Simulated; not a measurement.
**Geometry relaxation, with input and output: AsH$_{3}$**

System: AsH$_{3}$.
Method: RKS PBE0-D4/def2-TZVP.

Figures and captions count atoms from 1; the log counts them from 0 in places.

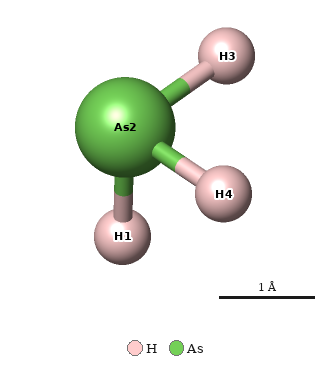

*The starting structure (ball-and-stick view, seen at a tilt; atoms are numbered from 1 in the order of the input).*

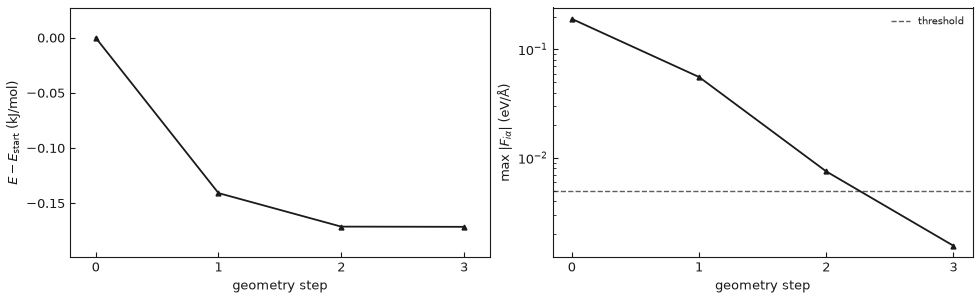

*Progress of the relaxation, step by step (the first geometry is step 0 here and step 1 in the log).*

The energy falls by 0.17 kJ/mol in 3 geometry steps. The largest force component goes from 0.19 to 0.0016 eV/Å. The atom that moves furthest after the best rigid fit is H1 (0.014 Å). By element the largest moves are H 0.014 Å, As 0.006 Å. Among the contacts that change: H1–As2 1.533 → 1.522 Å. (Atoms are counted from 1 in the order of the input.)

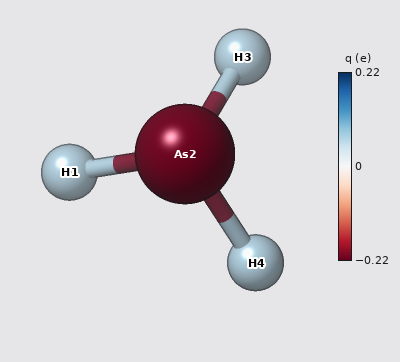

*Mulliken charges, as the colour of each atom (ball-and-stick view, seen on its broad side; atoms are numbered from 1 in the order of the input; Mulliken charges depend strongly on the basis).*

By element: H +0.07 and As −0.21 e.

The input that produced these results follows, with the program's output.

Input
```yaml
crystal:
  periodic: [false, false, false]
  atoms:
    - {symbol: H, position_ang: [0.965192, -0.945692, 0.012984]}
    - {symbol: As, position_ang: [0.963831, -2.385171, 0.540215]}
    - {symbol: H, position_ang: [-0.368825, -2.698449, -0.119770]}
    - {symbol: H, position_ang: [0.295335, -1.980381, 1.843774]}
basis:
  gaussian: {orbitals: def2-TZVP}
hamiltonian: {xc: pbe0, dispersion: d4}
relax: {f_tol: 0.005, max_steps: 200}
```

Launched with:
```bash
dft run in.yaml --threads 8 --pin off --events-out ev --progress --plain --max-ram 19148MiB
```

Log
```
Functional definition: PBE0
  name "PBE0"
  cite "Adamo & Barone, J. Chem. Phys. 110, 6158 (1999) doi:10.1063/1.478522"
  cite "Perdew, Burke & Ernzerhof, Phys. Rev. Lett. 77, 3865 (1996) doi:10.1103/PhysRevLett.77.3865"
  parent pbe
  parameter a = 0.25
  parameter kappa = 0.804
  parameter beta = 0.06672455060314922
  exchange = (1 - a)*pbe_x(kappa = kappa, mu = beta*pi^2/3) + a*exact_x
  correlation = pbe_c(beta = beta)
555 factors; their error is unknown
mean field evaluation 1: about -60881.9034 eV, gradient 1.1e1 eV
mean field evaluation 2: about -60882.0540 eV, gradient 5.9e0 eV
mean field evaluation 4: about -60882.0937 eV, gradient 3.2e-1 eV
mean field evaluation 8: about -60882.3422 eV, gradient 1.5e-2 eV
mean field -60882.34220560 eV, -2237.3848085222 hartree, gradient 5.1e-6 eV, S^2 0.000000; 0 other end points of the search recorded, 0 dependent functions left out
the calculation of the forces begins
reference -60882.34222706 eV, -2237.3848093108 hartree; 18, 18 occupied and 48, 48 virtual orbitals, 555 factors
relax step   1: F+E_penalty+E_count = -60882.36927509 eV  Δ(F+E_penalty+E_count) = +0.000e0 eV  max|allowed force component| = 1.914e-1 eV/Å  Δτ_max = 0.0000 Å  (23 SCF iters, accepted)
these checks for a lower state are left out or cut short: starts, cluster_reference, orbital_swaps, neighbouring_geometries, increment
555 factors; their error is unknown
mean field evaluation 16: about -60882.0954 eV, gradient 9.3e-4 eV
mean field -60882.34364514 eV, -2237.3848614244 hartree, gradient 7.8e-6 eV, S^2 0.000000; 0 other end points of the search recorded, 0 dependent functions left out
the calculation of the forces begins
reference -60882.34366661 eV, -2237.3848622131 hartree; 18, 18 occupied and 48, 48 virtual orbitals, 555 factors
relax step   2: F+E_penalty+E_count = -60882.37073427 eV  Δ(F+E_penalty+E_count) = -1.459e-3 eV  max|allowed force component| = 5.575e-2 eV/Å  Δτ_max = 0.0194 Å  (27 SCF iters, accepted)
these checks for a lower state are left out or cut short: starts, cluster_reference, orbital_swaps, neighbouring_geometries, increment
555 factors; their error is unknown
mean field -60882.34396775 eV, -2237.3848732797 hartree, gradient 7.8e-6 eV, S^2 0.000000; 0 other end points of the search recorded, 0 dependent functions left out
the calculation of the forces begins
reference -60882.34398920 eV, -2237.3848740680 hartree; 18, 18 occupied and 48, 48 virtual orbitals, 555 factors
relax step   3: F+E_penalty+E_count = -60882.37104932 eV  Δ(F+E_penalty+E_count) = -3.150e-4 eV  max|allowed force component| = 7.519e-3 eV/Å  Δτ_max = 0.0058 Å  (27 SCF iters, accepted)
these checks for a lower state are left out or cut short: starts, cluster_reference, orbital_swaps, neighbouring_geometries, increment
555 factors; their error is unknown
mean field evaluation 32: about -60882.3440 eV, gradient 6.3e-5 eV
mean field -60882.34397015 eV, -2237.3848733681 hartree, gradient 7.7e-6 eV, S^2 0.000000; 0 other end points of the search recorded, 0 dependent functions left out
the calculation of the forces begins
reference -60882.34399160 eV, -2237.3848741563 hartree; 18, 18 occupied and 48, 48 virtual orbitals, 555 factors
relax step   4: F+E_penalty+E_count = -60882.37105143 eV  Δ(F+E_penalty+E_count) = -2.111e-6 eV  max|allowed force component| = 1.552e-3 eV/Å  Δτ_max = 0.0004 Å  (28 SCF iters, accepted)
555 factors; their error is unknown
mean field -60882.34397015 eV, -2237.3848733681 hartree, gradient 7.7e-6 eV, S^2 0.000000; 1 other end points of the search recorded, 0 dependent functions left out
the calculation of the forces begins
reference -60882.34399160 eV, -2237.3848741563 hartree; 18, 18 occupied and 48, 48 virtual orbitals, 555 factors
Total energy: -60882.37107288 eV, -2237.3858693752 hartree
Atom 0 at     0.957771    -0.955722     0.019320 Å, force    -0.000081     0.001063    -0.000359 eV/Å
Atom 1 at     0.969770    -2.385983     0.538464 Å, force     0.001552    -0.001243    -0.000075 eV/Å
Atom 2 at    -0.367408    -2.692334    -0.119873 Å, force    -0.000969    -0.000165    -0.000476 eV/Å
Atom 3 at     0.295400    -1.975654     1.839293 Å, force    -0.000502     0.000345     0.000910 eV/Å
Dipole moment:    -0.056636     0.042942     0.003452 e Å
```

Trajectory as extended XYZ (Å, eV, eV/Å), 4 frames, from step=1 to step=4
```
4
Properties=species:S:1:pos:R:3:forces:R:3 step=1 energy=-60882.36927
H     0.9652   -0.9457    0.0130   -0.0370  -0.1914   0.0833
As    0.9638   -2.3852    0.5402    0.0967   0.1359  -0.0816
H    -0.3688   -2.6984   -0.1198   -0.0332   0.0245  -0.0085
H     0.2953   -1.9804    1.8438   -0.0265   0.0310   0.0068
4
Properties=species:S:1:pos:R:3:forces:R:3 step=2 energy=-60882.37073
H     0.9531   -0.9580    0.0219    0.0287  -0.0155  -0.0047
As    0.9726   -2.3902    0.5390   -0.0204   0.0557  -0.0128
H    -0.3659   -2.6885   -0.1195   -0.0087  -0.0246  -0.0046
H     0.2957   -1.9730    1.8358    0.0004  -0.0156   0.0221
4
Properties=species:S:1:pos:R:3:forces:R:3 step=3 energy=-60882.37105
H     0.9577   -0.9556    0.0193    0.0010  -0.0044   0.0013
As    0.9701   -2.3862    0.5385   -0.0075   0.0060   0.0003
H    -0.3675   -2.6923   -0.1199    0.0041   0.0001   0.0016
H     0.2953   -1.9756    1.8393    0.0025  -0.0017  -0.0032
4
Properties=species:S:1:pos:R:3:forces:R:3 step=4 energy=-60882.37105
H     0.9578   -0.9557    0.0193   -0.0001   0.0011  -0.0004
As    0.9698   -2.3860    0.5385    0.0016  -0.0012  -0.0001
H    -0.3674   -2.6923   -0.1199   -0.0010  -0.0002  -0.0005
H     0.2954   -1.9757    1.8393   -0.0005   0.0003   0.0009
```

Key numbers

| quantity | value |
| --- | --- |
| outcome | converged |
| total energy | −60882.3711 eV |
| mean-field energy | −60882.3440 eV |
| dispersion energy | −0.0271 eV |
| SCF solution under orbital rotations | stable |
| largest force (length of the vector) at the end | 0.002 eV/Å |
| dipole moment | 0.34 D |
| hardware | 8 threads of Intel Xeon @ 2.50GHz, 180 GiB of memory available, shared host |
| wall time | 4.7 s (CPU time 14 s) |
| peak memory | 0.51 GiB |
